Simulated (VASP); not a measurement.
# Ta2O5: X-ray absorption with a core hole, part 4 of 5

Aim: an X-ray absorption edge of Ta2O5 by the supercell core-hole method. The cell has space group P2/m, a computed entry that need not be the common form of this compound. The start is a computed cell from the Materials Project.

VASP 6.6.1, plane waves and PAW; the level of theory is named at each step.

So far. Step 2 (Relaxation): At r2SCAN, with these data sets, the largest force is down to 0.0053 eV/Å. Step 4 (K edge, Wyckoff site O n, full hole): The smoothed xx curve reaches a tenth of its top at about 517 eV.

**5. K edge, Wyckoff site O n, half hole**

This step: supercell core-hole method, LDA, half hole; plane waves and PAW (O, Ta_pv, O) (VASP 6.6.1).

Half an electron is taken from the core level (CLZ = 0.5) and none is added to the valence: the transition-potential approximation. NBANDS covers the range above the edge. The first density still holds the charge taken from the core, which is what the BRMIX lines of the log report.

File INCAR:

```
SYSTEM = Ta2O5
PREC = Accurate
ENCUT = 400
EDIFF = 1E-06
NELM = 100
ISMEAR = 0
SIGMA = 0.05
LREAL = Auto
ALGO = Normal
GGA = CA
NBANDS = 656
LASPH = .TRUE.
LWAVE = .FALSE.
LCHARG = .FALSE.
ICORELEVEL = 2
CLNT = 1
CLN = 1
CLL = 0
CLZ = 0.5
CH_LSPEC = .TRUE.
CH_NEDOS = 1500
CH_SIGMA = 0.5
NELECT = 416
```

File POSCAR:

```
Ta2O5
1.0
    7.6828160278      0.0000000000      0.0000000000
    0.0000000000      7.7254315000      0.0000000000
   -3.6378842890      0.0000000000     13.0579188402
O Ta O
1 16 39
Direct
    0.3309113707      0.2500000000      0.3993194340
    0.3242191352      0.0000000000      0.3956512636
    0.3242191352      0.0000000000      0.8956512636
    0.3242191352      0.5000000000      0.3956512636
    0.3242191352      0.5000000000      0.8956512636
    0.8242191352      0.0000000000      0.3956512636
    0.8242191352      0.0000000000      0.8956512636
    0.8242191352      0.5000000000      0.3956512636
    0.8242191352      0.5000000000      0.8956512636
    0.1757808648      0.0000000000      0.1043487364
    0.1757808648      0.0000000000      0.6043487364
    0.1757808648      0.5000000000      0.1043487364
    0.1757808648      0.5000000000      0.6043487364
    0.6757808648      0.0000000000      0.1043487364
    0.6757808648      0.0000000000      0.6043487364
    0.6757808648      0.5000000000      0.1043487364
    0.6757808648      0.5000000000      0.6043487364
    0.3309113707      0.2500000000      0.8993194340
    0.3309113707      0.7500000000      0.3993194340
    0.3309113707      0.7500000000      0.8993194340
    0.8309113707      0.2500000000      0.3993194340
    0.8309113707      0.2500000000      0.8993194340
    0.8309113707      0.7500000000      0.3993194340
    0.8309113707      0.7500000000      0.8993194340
    0.1690886292      0.2500000000      0.1006805660
    0.1690886292      0.2500000000      0.6006805661
    0.1690886292      0.7500000000      0.1006805660
    0.1690886292      0.7500000000      0.6006805661
    0.6690886292      0.2500000000      0.1006805660
    0.6690886292      0.2500000000      0.6006805661
    0.6690886292      0.7500000000      0.1006805660
    0.6690886292      0.7500000000      0.6006805661
    0.0946197783      0.0000000000      0.4352215941
    0.0946197783      0.0000000000      0.9352215941
    0.0946197783      0.5000000000      0.4352215941
    0.0946197783      0.5000000000      0.9352215941
    0.5946197782      0.0000000000      0.4352215941
    0.5946197782      0.0000000000      0.9352215941
    0.5946197782      0.5000000000      0.4352215941
    0.5946197782      0.5000000000      0.9352215941
    0.4053802218      0.0000000000      0.0647784059
    0.4053802218      0.0000000000      0.5647784059
    0.4053802218      0.5000000000      0.0647784059
    0.4053802218      0.5000000000      0.5647784059
    0.9053802217      0.0000000000      0.0647784059
    0.9053802217      0.0000000000      0.5647784059
    0.9053802217      0.5000000000      0.0647784059
    0.9053802217      0.5000000000      0.5647784059
    0.2500000000      0.0000000000      0.2500000000
    0.2500000000      0.0000000000      0.7500000000
    0.2500000000      0.5000000000      0.2500000000
    0.2500000000      0.5000000000      0.7500000000
    0.7500000000      0.0000000000      0.2500000000
    0.7500000000      0.0000000000      0.7500000000
    0.7500000000      0.5000000000      0.2500000000
    0.7500000000      0.5000000000      0.7500000000
```

File KPOINTS:

```
Automatic mesh
0
Gamma
2 2 2
0 0 0
```

PAW data sets: O, Ta_pv and O (PBE family, release 64).

The run is started by

```
mpirun -np 8 vasp_std
```

Output:

```text
[... set-up lines as in an earlier step ...]
 entering main loop
       N       E                     dE             d eps       ncg     rms          rms(c)
DAV:   1     0.317789874191E+04    0.31779E+04   -0.14726E+05 10496   0.520E+02
DAV:   2    -0.492447367725E+03   -0.36703E+04   -0.34357E+04 11536   0.204E+02
DAV:   3    -0.771265199171E+03   -0.27882E+03   -0.27299E+03 12168   0.570E+01
DAV:   4    -0.773825612313E+03   -0.25604E+01   -0.25586E+01 11640   0.537E+00
DAV:   5    -0.773839405503E+03   -0.13793E-01   -0.13792E-01 11880   0.376E-01BRMIX: very serious problems
 the old and the new charge density differ
 old charge density:   416.50000 new  416.00003
    0.142E+02
DAV:   6    -0.663539189666E+03    0.11030E+03   -0.89044E+01 11688   0.207E+01    0.471E+01
DAV:   7    -0.660389228204E+03    0.31500E+01   -0.16417E+01 11544   0.548E+00    0.361E+01
DAV:   8    -0.659198588299E+03    0.11906E+01   -0.23778E+00 11576   0.315E+00    0.115E+01
DAV:   9    -0.658811842383E+03    0.38675E+00   -0.26942E-01 11456   0.117E+00    0.116E+00
DAV:  10    -0.658790542519E+03    0.21300E-01   -0.58578E-02 11848   0.340E-01    0.123E+00
DAV:  11    -0.658790789623E+03   -0.24710E-03   -0.47166E-03 11720   0.980E-02    0.174E-01
DAV:  12    -0.658790854267E+03   -0.64644E-04   -0.36211E-04 11712   0.356E-02    0.734E-02
DAV:  13    -0.658790919174E+03   -0.64907E-04   -0.75559E-05 11472   0.140E-02    0.301E-02
DAV:  14    -0.658790956996E+03   -0.37822E-04   -0.12355E-05 11712   0.513E-03    0.107E-02
DAV:  15    -0.658790967371E+03   -0.10375E-04   -0.24665E-06 11128   0.248E-03    0.823E-03
DAV:  16    -0.658790968728E+03   -0.13571E-05   -0.57271E-07  9952   0.131E-03    0.266E-03
DAV:  17    -0.658790968801E+03   -0.72978E-07   -0.98339E-08  7976   0.426E-04
   1 F= -.65879097E+03 E0= -.65879097E+03  d E =-.426470E-31
 Starting Core_Hole_Spec
 Ending Core_Hole_Spec
```

Elapsed: 29 min, on 8 MPI ranks of AMD EPYC 7R43, shared host; peak memory 2.7 GiB.

OUTCAR, selected parts (step 5):

```text
NELECT = 416

 the core state eigenenergies are
   1-  1s   -537.8391
   2-  1s -67338.0736  2s -11563.9055  2p -10131.0773  3s  -2645.3567  3p  -2219.3980
       3d  -1723.1511  4s   -535.3041  4p   -395.6096  4d   -216.9886  4f    -19.5747
       5s    -67.5743
   3-  1s -67337.2518  2s -11563.0876  2p -10130.2589  3s  -2644.5476  3p  -2218.5890
       3d  -1722.3408  4s   -534.5085  4p   -394.8153  4d   -216.1960  4f    -18.7888
       5s    -66.8146
   4-  1s -67338.0736  2s -11563.9055  2p -10131.0773  3s  -2645.3567  3p  -2219.3980
       3d  -1723.1511  4s   -535.3041  4p   -395.6096  4d   -216.9886  4f    -19.5747
       5s    -67.5743
   5-  1s -67337.2518  2s -11563.0876  2p -10130.2589  3s  -2644.5476  3p  -2218.5890
       3d  -1722.3408  4s   -534.5085  4p   -394.8153  4d   -216.1960  4f    -18.7888
       5s    -66.8146
   6-  1s -67337.5103  2s -11563.3464  2p -10130.5177  3s  -2644.8070  3p  -2218.8484
       3d  -1722.6001  4s   -534.7687  4p   -395.0756  4d   -216.4564  4f    -19.0496
       5s    -67.0769
   7-  1s -67337.2499  2s -11563.0857  2p -10130.2570  3s  -2644.5457  3p  -2218.5871
       3d  -1722.3389  4s   -534.5066  4p   -394.8135  4d   -216.1941  4f    -18.7870
       5s    -66.8128
   8-  1s -67337.5103  2s -11563.3464  2p -10130.5177  3s  -2644.8070  3p  -2218.8484
       3d  -1722.6001  4s   -534.7687  4p   -395.0756  4d   -216.4564  4f    -19.0496
       5s    -67.0769
   9-  1s -67337.2499  2s -11563.0857  2p -10130.2570  3s  -2644.5457  3p  -2218.5871
       3d  -1722.3389  4s   -534.5066  4p   -394.8135  4d   -216.1941  4f    -18.7870
       5s    -66.8128
[...]
55-  1s   -504.4049
  56-  1s   -504.3180

 E-fermi :   1.1774

 k-point     1 :       0.0000    0.0000    0.0000
  band No.  band energies     occupation
    ...
    204       0.3323      2.00000
    205       0.4219      2.00000
    206       0.5412      2.00000
    207       0.7187      2.00000
    208       0.7681      2.00000
    209       2.5199      0.00000
    210       2.8505      0.00000
    211       2.8877      0.00000
    212       3.0726      0.00000
    213       3.1313      0.00000
    ...

  Total      -52.9957909    -48.1960993    -54.9600405      0.0000000      0.0000000     -0.7501057
  in kB     -109.5556590    -99.6334865   -113.6162581      0.0000000      0.0000000     -1.5506576
  external PRESSURE =    -107.6018012 kB  Pullay stress =       0.0000000 kB

 POSITION                                       TOTAL-FORCE (eV/Angst)
 -----------------------------------------------------------------------------------
      1.08965      1.93136      5.21428         0.030904      0.000000      0.070498
      1.05158      0.00000      5.16638        -0.034867     -2.239826      0.131694
     -0.76736      0.00000     11.69534        -0.017666     -0.001314      0.175398
      1.05158      3.86272      5.16638        -0.034867      2.239826      0.131694
     -0.76736      3.86272     11.69534        -0.017666      0.001314      0.175398
      4.89299      0.00000      5.16638        -0.060496     -0.045654     -0.117574
      3.07405      0.00000     11.69534        -0.091849     -0.001348      0.175266
      4.89299      3.86272      5.16638        -0.060496      0.045654     -0.117574
      3.07405      3.86272     11.69534        -0.091849      0.001348      0.175266
      0.97088      0.00000      1.36258         0.043472     -0.022153     -0.938043
     -0.84806      0.00000      7.89154        -0.146766     -0.051006      0.464868
      0.97088      3.86272      1.36258         0.043472      0.022153     -0.938043
     -0.84806      3.86272      7.89154        -0.146766      0.051006      0.464868
      4.81229      0.00000      1.36258         0.060991     -0.010613     -0.418232
      2.99335      0.00000      7.89154         0.257406     -0.052733      0.454965
      4.81229      3.86272      1.36258         0.060991      0.010613     -0.418232
      2.99335      3.86272      7.89154         0.257406      0.052733      0.454965
     -0.72929      1.93136     11.74324         0.025697      0.000000      0.054402
      1.08965      5.79407      5.21428        -0.047544      0.000000     -0.037379
     -0.72929      5.79407     11.74324         0.026030      0.000000      0.054148
      4.93106      1.93136      5.21428         0.044377      0.000000      0.092645
      3.11212      1.93136     11.74324         0.042053      0.000000      0.054882
      4.93106      5.79407      5.21428         0.044633      0.000000      0.103459
      3.11212      5.79407     11.74324         0.041683      0.000000      0.054554
[...]
-----------------------------------------------------------------------------------
    total drift:                                0.000154      0.000000      0.000040

  FREE ENERGIE OF THE ION-ELECTRON SYSTEM (eV)
  ---------------------------------------------------
  free  energy   TOTEN  =      -658.7909688010 eV

  energy  without entropy=     -658.7909688010  energy(sigma->0) =     -658.79096880

[... 9 parts as in an earlier step ...]

[... 6 further parts left out ...]
```

This step gave:

- free energy (TOTEN): -658.7910 eV
- Fermi energy: 1.177 eV

The imaginary dielectric function times 10^5 has structure finer than the step of the table below, so its rows give means over 2.5 eV, whole bins alone (the curve runs from 514 to 559 eV). Peaks (eV: height): xx 520.24: 8.95, 528.00: 4.00, 540.88: 4.04, 550.29: 2.83; yy 525.08: 8.14, 529.01: 13.4; zz 518.87: 7.32, 520.24: 8.84, 528.19: 4.91, 537.14: 3.32, 548.56: 3.23.

Smoothed further by a Gaussian, to a width of roughly 1 to 1.2 eV in all; heights scale with one over the cell volume; the energy axis is the program's own, and the fall at its high end is where NBANDS ends. Imaginary dielectric function times 10^5 against photon energy; means over each step:

```csv
photon energy (eV),xx,yy,zz
517.5,1.61,0.115,1.59
520.0,6.88,0.121,6.65
522.5,1.14,0.624,1.26
525.0,1.44,6.84,1.73
527.5,3.72,7.17,3.77
530.0,2.71,9.01,2.69
532.5,1.88,2.46,1.63
535.0,1.44,0.689,1.80
537.5,2.86,0.996,2.56
540.0,3.16,0.735,2.23
542.5,1.88,0.712,1.59
545.0,1.16,0.701,1.80
547.5,1.20,0.926,2.92
550.0,2.36,1.13,2.45
552.5,0.384,0.131,0.330
555.0,0,0,0
```

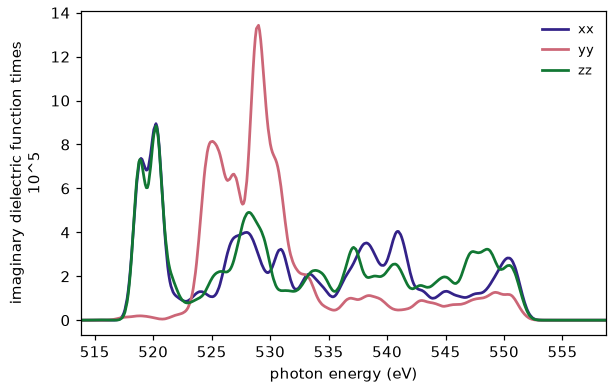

Imaginary dielectric function times 10^5 against photon energy.

The smoothed xx curve reaches a tenth of its top at about 518 eV.

**6. K edge, Wyckoff site O n, no hole**

This step: supercell core-hole method, LDA, no hole; plane waves and PAW (O, Ta_pv, O) (VASP 6.6.1).

With CLZ = 0 the final states feel no hole, which shows what the hole does. NBANDS covers the range above the edge.

INCAR: that of step 5 with these lines changed.

```diff
@@ -18,3 +18,3 @@
 CLL = 0
-CLZ = 0.5
+CLZ = 0
 CH_LSPEC = .TRUE.
@@ -22,2 +22 @@
 CH_SIGMA = 0.5
-NELECT = 416
```

POSCAR is that of step 5.

KPOINTS is that of step 5.

The run is started by

```
mpirun -np 8 vasp_std
```

Output:

```text
[... set-up lines as in an earlier step ...]
 entering main loop
       N       E                     dE             d eps       ncg     rms          rms(c)
DAV:   1     0.324166670624E+04    0.32417E+04   -0.14711E+05 10496   0.520E+02
DAV:   2    -0.424620471670E+03   -0.36663E+04   -0.34315E+04 11528   0.204E+02
DAV:   3    -0.702155826900E+03   -0.27754E+03   -0.27169E+03 12144   0.568E+01
DAV:   4    -0.704697576128E+03   -0.25417E+01   -0.25399E+01 11632   0.534E+00
DAV:   5    -0.704711202606E+03   -0.13626E-01   -0.13626E-01 11904   0.373E-01    0.141E+02
DAV:   6    -0.599529969823E+03    0.10518E+03   -0.83983E+01 11560   0.203E+01    0.473E+01
DAV:   7    -0.596229832172E+03    0.33001E+01   -0.15583E+01 11528   0.536E+00    0.360E+01
DAV:   8    -0.595073745177E+03    0.11561E+01   -0.25054E+00 11528   0.310E+00    0.126E+01
DAV:   9    -0.594663788138E+03    0.40996E+00   -0.28372E-01 11520   0.111E+00    0.140E+00
DAV:  10    -0.594638632813E+03    0.25155E-01   -0.87325E-02 11768   0.438E-01    0.182E+00
DAV:  11    -0.594638424926E+03    0.20789E-03   -0.52569E-03 11480   0.916E-02    0.121E-01
DAV:  12    -0.594638355652E+03    0.69274E-04   -0.16988E-04 11904   0.260E-02    0.615E-02
DAV:  13    -0.594638461201E+03   -0.10555E-03   -0.47489E-05 11168   0.971E-03    0.896E-02
DAV:  14    -0.594638489857E+03   -0.28656E-04   -0.29588E-05 11728   0.766E-03    0.332E-02
DAV:  15    -0.594638495026E+03   -0.51685E-05   -0.38065E-06 10920   0.280E-03    0.886E-03
DAV:  16    -0.594638495120E+03   -0.94238E-07   -0.34245E-07  9960   0.965E-04
   1 F= -.59463850E+03 E0= -.59463850E+03  d E =-.296623E-12
 Starting Core_Hole_Spec
 Ending Core_Hole_Spec
```

Elapsed: 34 min, on 8 MPI ranks; peak memory 2.6 GiB.

(Part 4 of 5 ends here.)

[Lines on the potential files, build, host, timing and source positions are cut from VASP's logs without a mark.]

[Logs are printed without paths, hosts, clocks, repeated set-up lines and the standing remarks that a program may print on its own settings, such as how far it seeks lower states.]

[Hosts, paths, dates, database ids (printed as entryN), source tags and the programs' standing remarks are cut or masked in the printed files.]
